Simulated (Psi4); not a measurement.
**B3LYP/6-31G(d) (Cartesian functions) run of NF3 (nitrogen trifluoride)**

What is the vertical ionisation energy of NF3 (nitrogen trifluoride) at B3LYP/6-31G* (Cartesian functions)? The job is set up through a QCSchema input.

The results are computed with Psi4 1.11.

**What was measured.**

From NIST CCCBDB, for the gas: dipole moment 0.23 D.

The runs below are set against these values where they give the same quantity.

### Step 1. The structure to begin with

NF3: 4 atoms, total charge 0, spin state singlet. As SMILES, `FN(F)F`. The shape is that of a PBE0-D4/def2-TZVP optimisation.

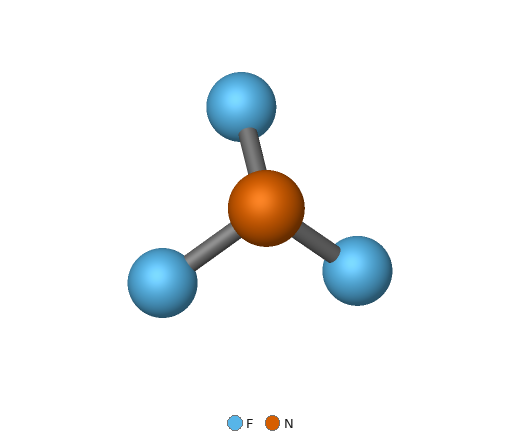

The structure, seen from a chosen angle (fluorine blue, nitrogen orange).

### Step 2. Energy and gradient at B3LYP/6-31G(d) (Cartesian functions)

File f3n.json:

```json
{
 "schema_name": "qcschema_input",
 "schema_version": 1,
 "molecule": {
  "schema_name": "qcschema_molecule",
  "schema_version": 2,
  "symbols": ["F", "N", "F", "F"],
  "geometry": [1.16031074, 0.00064251, 2.01620549, 0.66786701, -0.14012319, -0.50313958, -1.20239494, -1.90199045, -0.59004809, -0.62578281, 2.04149003, -0.92301783],
  "molecular_charge": 0,
  "molecular_multiplicity": 1,
  "fix_symmetry": "c1",
  "fix_com": true,
  "fix_orientation": true
 },
 "driver": "gradient",
 "model": {
  "method": "b3lyp",
  "basis": "6-31G*"
 },
 "keywords": {
  "puream": false,
  "e_convergence": 1e-09,
  "d_convergence": 1e-08,
  "scf_type": "pk",
  "dft_radial_points": 99,
  "dft_spherical_points": 590,
  "scf_properties": ["WIBERG_LOWDIN_INDICES", "LOWDIN_CHARGES", "MAYER_INDICES"]
 }
}
```

Started as:

```
$ psi4 --qcschema f3n.json -n 1 --memory 2200MB
```

stdout:

```text
[...]
  Running in c1 symmetry.
[...]
  Nuclear repulsion =  134.276059561418833
[...]
  Multiplicity = 1
[...]
  Nalpha       = 17
  Nbeta        = 17
[...]
    Number of basis functions: 60
[...]
   @RKS iter   1:  -353.99795902341992   -2.33511e-01   7.94735e-03 ADIIS/DIIS
[...]
   @RKS iter  10:  -354.07012521083158   -5.34328e-12   5.69481e-09 DIIS
[...]
    Orbital Energies [Eh]
    ---------------------
    Doubly Occupied:
       1A    -24.765354     2A    -24.765350     3A    -24.765344
       4A    -14.621689     5A     -1.375717     6A     -1.240499
       7A     -1.240490     8A     -0.815870     9A     -0.627213
      10A     -0.627210    11A     -0.578811    12A     -0.483311
      13A     -0.483308    14A     -0.437198    15A     -0.437195
      16A     -0.422116    17A     -0.343352
[...]
  @RKS Final Energy:  -354.07012521083158
   => Energetics <=
    Nuclear Repulsion Energy =            134.2760595614188333
    One-Electron Energy =                -758.5091755057931096
    Two-Electron Energy =                 301.0094496287435959
    DFT Exchange-Correlation Energy =     -30.8464588952009180
    Empirical Dispersion Energy =           0.0000000000000000
    VV10 Nonlocal Energy =                  0.0000000000000000
    Total Energy =                       -354.0701252108315771
[...]
 Multipole Moments:
 ------------------------------------------------------------------------------------
     Multipole            Electronic (a.u.)      Nuclear  (a.u.)        Total (a.u.)
 ------------------------------------------------------------------------------------
 L = 1.  Multiply by 2.5417464519 to convert [e a0] to [Debye]
 Dipole X            :          1.3436847           -1.3357340            0.0079507
 Dipole Y            :         -0.2820357            0.2804165           -0.0016192
 Dipole Z            :         -1.0122572            1.0062791           -0.0059781
 Magnitude           :                                                    0.0100783
[...]
  -Total Gradient:
     Atom            X                  Y                   Z
    ------   -----------------  -----------------  -----------------
       1       -0.004235279258    -0.000891997320    -0.017934525446
       2       -0.017595938203     0.003702440291     0.013260259170
       3        0.013017926743     0.013007942019     0.001110807166
       4        0.008820037055    -0.015821101035     0.003549867920
[...]
```

The result, in JSON:

```text
{
 "driver": "gradient",
 "model": {
  "method": "b3lyp",
  "basis": "6-31G*"
 },
 "success": true,
 "return_result": [-0.00423527925823243, -0.0008919973197412511, -0.01793452544580515, -0.017595938203091938, 0.0037024402913063623, 0.013260259169914329, 0.013017926742873276, 0.013007942018625762, 0.0011108071655262786, 0.008820037054888749, -0.015821101034856982, 0.003549867919712915],
 "properties": {
  "calcinfo_nbasis": 60,
  "calcinfo_nmo": 60,
  "calcinfo_nalpha": 17,
  "calcinfo_nbeta": 17,
  "calcinfo_natom": 4,
  "nuclear_repulsion_energy": 134.27605956141883,
  "return_energy": -354.0701252108316,
  "return_gradient": [-0.00423527925823243, -0.0008919973197412511, -0.01793452544580515, -0.017595938203091938, 0.0037024402913063623, 0.013260259169914329, 0.013017926742873276, 0.013007942018625762, 0.0011108071655262786, 0.008820037054888749, -0.015821101034856982, 0.003549867919712915],
  "scf_one_electron_energy": -758.5091755057931,
  "scf_two_electron_energy": 301.0094496287436,
  "scf_xc_energy": -30.846458895200918,
  "scf_dipole_moment": [0.00795065075386292, -0.0016192288156422485, -0.00597814180043077],
  "scf_total_energy": -354.0701252108316,
  "scf_total_gradient": [-0.00423527925823243, -0.0008919973197412511, -0.01793452544580515, -0.017595938203091938, 0.0037024402913063623, 0.013260259169914329, 0.013017926742873276, 0.013007942018625762, 0.0011108071655262786, 0.008820037054888749, -0.015821101034856982, 0.003549867919712915],
  "scf_iterations": 10
 }
}
```

Wall time 7.5 s (1 thread of Intel Xeon Platinum 8488C (Sapphire Rapids), shared host); peak memory 0.59 GiB.

### Step 3. The doublet cation at the same level

File f3n.json:

```json
{
  "schema_name": "qcschema_input",
  "schema_version": 1,
  "molecule": {
    "schema_name": "qcschema_molecule",
    "schema_version": 2,
    "symbols": ["F", "N", "F", "F"],
    "geometry": [1.16031074, 0.00064251, 2.01620549, 0.66786701, -0.14012319, -0.50313958, -1.20239494, -1.90199045, -0.59004809, -0.62578281, 2.04149003, -0.92301783],
    "molecular_charge": 1,
    "molecular_multiplicity": 2,
    "fix_symmetry": "c1",
    "fix_com": true,
    "fix_orientation": true
  },
  "driver": "gradient",
  "model": {
    "method": "b3lyp",
    "basis": "6-31G*"
  },
  "keywords": {
    "reference": "uks",
    "puream": false,
    "e_convergence": 1e-09,
    "d_convergence": 1e-08,
    "scf_type": "pk",
    "dft_radial_points": 99,
    "dft_spherical_points": 590,
    "maxiter": 100,
    "scf_properties": ["MAYER_INDICES", "MULLIKEN_CHARGES", "LOWDIN_CHARGES"]
  }
}
```

Started as:

```
$ psi4 --qcschema f3n.json -n 1 --memory 2200MB
```

stdout:

```text
[...]
  Running in c1 symmetry.
[...]
  Nuclear repulsion =  134.276059561418833
[...]
  Multiplicity = 2
[...]
  Nalpha       = 17
  Nbeta        = 16
[...]
    Number of basis functions: 60
[...]
   @UKS iter   1:  -353.44696089063081    3.17487e-01   1.01362e-02 ADIIS/DIIS
[...]
   @UKS iter  12:  -353.59244747058449   -1.19371e-12   5.15883e-09 DIIS
[...]
   @S^2 Observed:                7.569533402E-01
[...]
  @UKS Final Energy:  -353.59244747058449
   => Energetics <=
    Nuclear Repulsion Energy =            134.2760595614188333
    One-Electron Energy =                -746.1525978910401591
    Two-Electron Energy =                 288.6954522716367251
    DFT Exchange-Correlation Energy =     -30.4113614125998843
    Empirical Dispersion Energy =           0.0000000000000000
    VV10 Nonlocal Energy =                  0.0000000000000000
    Total Energy =                       -353.5924474705844887
[...]
 Multipole Moments:
 ------------------------------------------------------------------------------------
     Multipole            Electronic (a.u.)      Nuclear  (a.u.)        Total (a.u.)
 ------------------------------------------------------------------------------------
 L = 1.  Multiply by 2.5417464519 to convert [e a0] to [Debye]
 Dipole X            :          1.5785100           -1.3357340            0.2427760
 Dipole Y            :         -0.3313262            0.2804165           -0.0509097
 Dipole Z            :         -1.1891665            1.0062791           -0.1828875
 Magnitude           :                                                    0.3081879
[...]
  Mulliken Charges: (a.u.)
   Center  Symbol    Alpha    Beta     Spin     Total
       1     F     4.57581  4.39608  0.17973  0.02811
       2     N     3.27258  2.81176  0.46082  0.91566
       3     F     4.57581  4.39608  0.17974  0.02811
       4     F     4.57580  4.39608  0.17972  0.02812
   Total alpha = 17.00000, Total beta = 16.00000, Total charge =  1.00000
  Lowdin Charges: (a.u.)
   Center  Symbol    Alpha    Beta     Spin     Total
       1     F     4.53458  4.35067  0.18391  0.11475
       2     N     3.39587  2.94720  0.44867  0.65693
[...]
  -Total Gradient:
     Atom            X                  Y                   Z
    ------   -----------------  -----------------  -----------------
       1       -0.033989330724     0.007621070699     0.031353039829
       2        0.110237495948    -0.023124345874    -0.083045254737
       3       -0.038700108062     0.003833597852     0.026167255921
       4       -0.037540675379     0.011666924204     0.025511565981
[...]
```

The result, in JSON:

```text
{
 "driver": "gradient",
 "model": {
  "method": "b3lyp",
  "basis": "6-31G*"
 },
 "success": true,
 "return_result": [-0.03398933072382872, 0.00762107069909705, 0.031353039828522056, 0.1102374959479844, -0.023124345874210493, -0.08304525473671825, -0.038700108061991645, 0.003833597851846532, 0.026167255921124073, -0.037540675379039434, 0.011666924204390389, 0.025511565980537075],
 "properties": {
  "calcinfo_nbasis": 60,
  "calcinfo_nmo": 60,
  "calcinfo_nalpha": 17,
  "calcinfo_nbeta": 16,
  "calcinfo_natom": 4,
  "nuclear_repulsion_energy": 134.27605956141883,
  "return_energy": -353.5924474705845,
  "return_gradient": [-0.03398933072382872, 0.00762107069909705, 0.031353039828522056, 0.1102374959479844, -0.023124345874210493, -0.08304525473671825, -0.038700108061991645, 0.003833597851846532, 0.026167255921124073, -0.037540675379039434, 0.011666924204390389, 0.025511565980537075],
  "scf_one_electron_energy": -746.1525978910402,
  "scf_two_electron_energy": 288.6954522716367,
  "scf_xc_energy": -30.411361412599884,
  "scf_dipole_moment": [0.24277601347426736, -0.05090969260817513, -0.18288745614728175],
  "scf_total_energy": -353.5924474705845,
  "scf_total_gradient": [-0.03398933072382872, 0.00762107069909705, 0.031353039828522056, 0.1102374959479844, -0.023124345874210493, -0.08304525473671825, -0.038700108061991645, 0.003833597851846532, 0.026167255921124073, -0.037540675379039434, 0.011666924204390389, 0.025511565980537075],
  "scf_iterations": 12
 }
}
```

Run time: 11 s. Hardware: 1 thread of Intel Xeon Platinum 8488C (Sapphire Rapids), shared host; peak memory 0.59 GiB.

### Step 4. Summary of results

Level: B3LYP/6-31G* (Cartesian functions).

```
                                          quantity          value
                         singlet NF3: total energy  -354.07013 Eh
                        singlet NF3: dipole moment         0.03 D
                          singlet NF3: HOMO energy       -9.34 eV
                          singlet NF3: LUMO energy        1.11 eV
                        singlet NF3: HOMO–LUMO gap       10.45 eV
             singlet NF3: largest force on an atom     1.149 eV/Å
                      doublet cation: total energy  -353.59245 Eh
doublet cation: HOMO energy (highest over α and β)      -20.58 eV
 doublet cation: LUMO energy (lowest over α and β)      -16.61 eV
                              doublet cation: ⟨S²⟩          0.757
          doublet cation: largest force on an atom     7.196 eV/Å
vertical ionisation energy (to the doublet cation)      12.998 eV
```

**Reading.** The vertical ionisation energy comes to 13.00 eV (1254 kJ/mol). The largest force (singlet NF3) is 1.15 eV/Å: the shape isn't a stationary point for this species at this level. The negative HOMO energy of the first species, 9.34 eV, lies 3.66 eV below that difference. At B3LYP/6-31G*: Experiment gives 0.23 D for the dipole moment (NIST CCCBDB), so the computed value is 0.20 D (89 %) too low. Mulliken charges (doublet cation) run from +0.03 on F1 to +0.92 on N2; they depend strongly on the basis.
